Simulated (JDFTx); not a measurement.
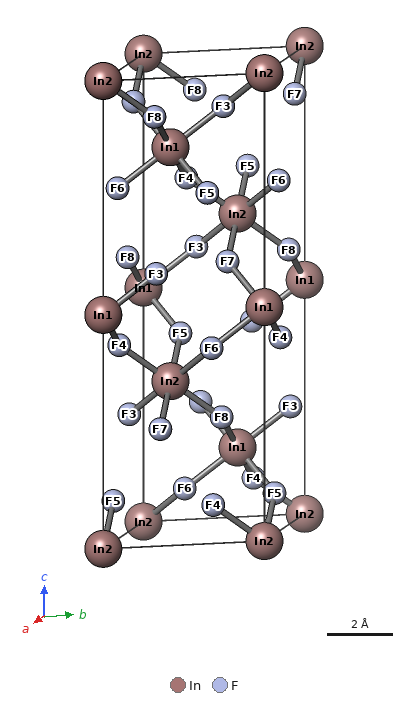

**Figure 1.** The structure (ball-and-stick view of the cell 3 times as large as that of the calculation, set on its symmetry axes, seen slightly off an axis; atoms are numbered from 1 in the order of the input). An atom can appear more than once, as a periodic image. Near neighbours in the periodic cell (some may lie outside the picture): In has 6 F at 2.08 Å; F has 2 In at 2.08 Å.

InF$_{3}$: band-structure run

The run: band-structure run of InF$_{3}$ (R-3c, 8 atoms in the cell). Method and program: Kohn-Sham DFT of a periodic cell, LDA, PseudoDojo-SR-LDA-0.4.1-standard, no spin polarisation (JDFTx 1.7.0 (patched build)).

The structure derives from a Materials Project entry.

**Input file**
```
lattice \
    2.6021411829    -2.6021411829     0.0000000000 \
    1.5023469124     1.5023469124    -3.0046938248 \
    4.9075061345     4.9075061345     4.9075061345
latt-scale 1.889726124626 1.889726124626 1.889726124626
coords-type Lattice
ion In     0.5000000000     0.5000000000     0.5000000000 1
ion In     0.0000000000     0.0000000000     0.0000000000 1
ion F      0.6042907800     0.8957092200     0.2500000000 1
ion F      0.1042907800     0.7500000000     0.3957092200 1
ion F      0.7500000000     0.3957092200     0.1042907800 1
ion F      0.3957092200     0.1042907800     0.7500000000 1
ion F      0.2500000000     0.6042907800     0.8957092200 1
ion F      0.8957092200     0.2500000000     0.6042907800 1

ion-species pseudo/In.upf
ion-species pseudo/F.upf
elec-cutoff 42 336
elec-ex-corr lda-PW
elec-smearing Fermi 0.0018374661
elec-n-bands 44
electronic-minimize nIterations 30 energyDiffThreshold 1e-06
davidson-band-ratio 1.3
forces-output-coords Cartesian
include path.kpoints
symmetries none
fix-electron-density run.$VAR

dump-name bands.$VAR
dump End Ecomponents EigStats BandEigs Kpoints Forces
```

**File path.kpoints**
```
kpoint +0.0000000000 +0.0000000000 +0.0000000000 0.020000000000
kpoint +0.0833333333 +0.0000000000 +0.0000000000 0.020000000000
kpoint +0.1666666667 +0.0000000000 +0.0000000000 0.020000000000
kpoint +0.2500000000 +0.0000000000 +0.0000000000 0.020000000000
kpoint +0.3333333333 +0.0000000000 +0.0000000000 0.020000000000
kpoint +0.4166666667 +0.0000000000 +0.0000000000 0.020000000000
kpoint +0.5000000000 +0.0000000000 +0.0000000000 0.020000000000
kpoint +0.5000000000 +0.0458289442 -0.0458289442 0.020000000000
kpoint +0.5000000000 +0.0916578884 -0.0916578884 0.020000000000
kpoint +0.5000000000 +0.1374868326 -0.1374868326 0.020000000000
kpoint +0.5000000000 +0.1833157768 -0.1833157768 0.020000000000
kpoint +0.5000000000 +0.2291447210 -0.2291447210 0.020000000000
kpoint +0.7708552790 +0.5000000000 +0.2291447210 0.020000000000
kpoint +0.7257127325 +0.5000000000 +0.2742872675 0.020000000000
kpoint +0.6805701860 +0.5000000000 +0.3194298140 0.020000000000
kpoint +0.6354276395 +0.5000000000 +0.3645723605 0.020000000000
kpoint +0.5902850930 +0.5000000000 +0.4097149070 0.020000000000
kpoint +0.5451425465 +0.5000000000 +0.4548574535 0.020000000000
kpoint +0.5000000000 +0.5000000000 +0.5000000000 0.020000000000
kpoint +0.4166666667 +0.4166666667 +0.4166666667 0.020000000000
kpoint +0.3333333333 +0.3333333333 +0.3333333333 0.020000000000
kpoint +0.2500000000 +0.2500000000 +0.2500000000 0.020000000000
kpoint +0.1666666667 +0.1666666667 +0.1666666667 0.020000000000
kpoint +0.0833333333 +0.0833333333 +0.0833333333 0.020000000000
kpoint +0.0000000000 +0.0000000000 +0.0000000000 0.020000000000
kpoint +0.0455715451 +0.0000000000 -0.0455715451 0.020000000000
kpoint +0.0911430901 +0.0000000000 -0.0911430901 0.020000000000
kpoint +0.1367146352 +0.0000000000 -0.1367146352 0.020000000000
kpoint +0.1822861802 +0.0000000000 -0.1822861802 0.020000000000
kpoint +0.2278577253 +0.0000000000 -0.2278577253 0.020000000000
kpoint +0.2734292704 +0.0000000000 -0.2734292704 0.020000000000
kpoint +0.3190008154 +0.0000000000 -0.3190008154 0.020000000000
kpoint +0.3645723605 +0.0000000000 -0.3645723605 0.020000000000
kpoint +0.6354276395 +0.3645723605 +0.0000000000 0.020000000000
kpoint +0.5677138198 +0.4322861802 +0.0000000000 0.020000000000
kpoint +0.5000000000 +0.5000000000 +0.0000000000 0.020000000000
kpoint +0.5677138198 +0.5677138198 +0.1145723605 0.020000000000
kpoint +0.6354276395 +0.6354276395 +0.2291447210 0.020000000000
kpoint +0.6128563663 +0.6128563663 +0.2742872675 0.020000000000
kpoint +0.5902850930 +0.5902850930 +0.3194298140 0.020000000000
kpoint +0.5677138198 +0.5677138198 +0.3645723605 0.020000000000
kpoint +0.5451425465 +0.5451425465 +0.4097149070 0.020000000000
kpoint +0.5225712733 +0.5225712733 +0.4548574535 0.020000000000
kpoint +0.5000000000 +0.5000000000 +0.5000000000 0.020000000000
kpoint +0.5000000000 +0.0000000000 +0.0000000000 0.020000000000
kpoint +0.5541710558 +0.0729144721 +0.0729144721 0.020000000000
kpoint +0.6083421116 +0.1458289442 +0.1458289442 0.020000000000
kpoint +0.6625131674 +0.2187434163 +0.2187434163 0.020000000000
kpoint +0.7166842232 +0.2916578884 +0.2916578884 0.020000000000
kpoint +0.7708552790 +0.3645723605 +0.3645723605 0.020000000000
```

Run on 2 threads of Arm Neoverse V2, 24 GiB of memory available, shared host.

Run as:
```bash
jdftx -c 2 -i bands.in -o bands.out
```

**Output**
```
*************** JDFTx 1.7.0 (patched build) ***************

Input parsed successfully to the following command list (including defaults):
[... the input with its defaults ...]

---------- Initializing the Grid ----------
R =
[      4.91733     -4.91733            0  ]
[      2.83902      2.83902     -5.67805  ]
[      9.27384      9.27384      9.27384  ]
unit cell volume = 776.801
G =
[   0.638881   0.368858   0.225839  ]
[  -0.638881   0.368858   0.225839  ]
[ 2.93077e-18  -0.737717   0.225839  ]
Minimum fftbox size, Smin = [  92  92  92  ]
Chosen fftbox size, S = [  96  96  96  ]

---------- Initializing tighter grid for wavefunction operations ----------
R =
[      4.91733     -4.91733            0  ]
[      2.83902      2.83902     -5.67805  ]
[      9.27384      9.27384      9.27384  ]
unit cell volume = 776.801
G =
[   0.638881   0.368858   0.225839  ]
[  -0.638881   0.368858   0.225839  ]
[ 2.93077e-18  -0.737717   0.225839  ]
Minimum fftbox size, Smin = [  64  64  64  ]
Chosen fftbox size, S = [  64  64  64  ]

---------- Exchange Correlation functional ----------
Initalized Slater LDA exchange.
Initalized Perdew-Wang LDA correlation.

---------- Setting up pseudopotentials ----------
Width of ionic core gaussian charges (only for fluid interactions / plotting) set to 0

Reading pseudopotential file 'pseudo/In.upf':
  'In' pseudopotential, 'SLA  PW   NOGX NOGC' functional
  Generated using ONCVPSP code by D. R. Hamann
  13 valence electrons, 3 orbitals, 6 projectors, 1001 radial grid points, with lMax = 2
    4D    l: 2   occupation: 10.0   eigenvalue: -0.687856
    5S    l: 0   occupation:  2.0   eigenvalue: -0.311709
    5P    l: 1   occupation:  1.0   eigenvalue: -0.099150
  Core radius for overlap checks: 2.17 bohrs.

Reading pseudopotential file 'pseudo/F.upf':
  'F' pseudopotential, 'SLA  PW   NOGX NOGC' functional
  Generated using ONCVPSP code by D. R. Hamann
  7 valence electrons, 2 orbitals, 5 projectors, 824 radial grid points, with lMax = 2
    2S    l: 0   occupation:  2.0   eigenvalue: -1.089583
    2P    l: 1   occupation:  5.0   eigenvalue: -0.415093
  Core radius for overlap checks: 1.56 bohrs.

Initialized 2 species with 8 total atoms.

Folded 50 k-points by 1x1x1 to 50 k-points.

---------- Setting up k-points, bands, fillings ----------
No reducable k-points.
Computing the number of bands and number of electrons
Calculating initial fillings.
nElectrons:  68.000000   nBands: 44   nStates: 50

----- Setting up reduced wavefunction bases (one per k-point) -----
average nbasis = 10101.480 , ideal nbasis = 10098.985

---------- Setting up ewald sum ----------
Optimum gaussian width for ewald sums = 2.654661 bohr.
Real space sum over 1331 unit cells with max indices [  5  5  5  ]
Reciprocal space sum over 4913 terms with max indices [  8  8  8  ]

---------- Allocating electronic variables ----------
Reading n from file 'run.n' ... done
Initializing wave functions:  linear combination of atomic orbitals
Note: number of bands (44) exceeds available atomic orbitals (42)

----------- Band structure minimization -------------
Minimization will be done independently for each quantum number.

---- Minimization of quantum number:     0  [ +0.0000000 +0.0000000 +0.0000000 ]  0.040000000 ----
BandDavidson: Iter:   0  Eband: -0.055692993906524
BandDavidson: Iter:   1  Eband: -0.085539513676742  dEband: -2.984652e-02
BandDavidson: Iter:   2  Eband: -0.095430488773603  dEband: -9.890975e-03
BandDavidson: Iter:   3  Eband: -0.098884558330678  dEband: -3.454070e-03
[... 708 lines of inner loops ...]
BandDavidson: Iter:   9  Eband: -0.100059887892876  dEband: -1.496147e-06
BandDavidson: Iter:  10  Eband: -0.100060695558022  dEband: -8.076651e-07
BandDavidson: Converged (dEband<1.000000e-06)
	FillingsUpdate:  mu: +0.100000000  nElectrons: 68.000000

Dumping 'bands.eigStats' ...
	eMin: -0.681845 at state 0 ( [ +0.000000 +0.000000 +0.000000 ] spin 0 )
	HOMO: +0.050621 at state 35 ( [ +0.500000 +0.500000 +0.000000 ] spin 0 )
	mu  : +0.100000
	LUMO: +0.197375 at state 0 ( [ +0.000000 +0.000000 +0.000000 ] spin 0 )
	eMax: +0.615467 at state 19 ( [ +0.416667 +0.416667 +0.416667 ] spin 0 )
	HOMO-LUMO gap: +0.146754
	Optical gap  : +0.147953 at state 0 ( [ +0.000000 +0.000000 +0.000000 ] spin 0 )
Done!
```

**Results in brief**

```tsv
quantity	value
outcome	converged
space group (tolerance 0.01 Å)	R-3c (167)
electrons treated	68
gap on the band path	3.99 eV
wall time	2.2 min (CPU time 3.9 min)
peak memory	0.48 GiB
```

**Remarks**

Points of doubt noted for this run: coarse mesh. The k-point mesh is coarse for a cell of this size, so the results may not be converged.
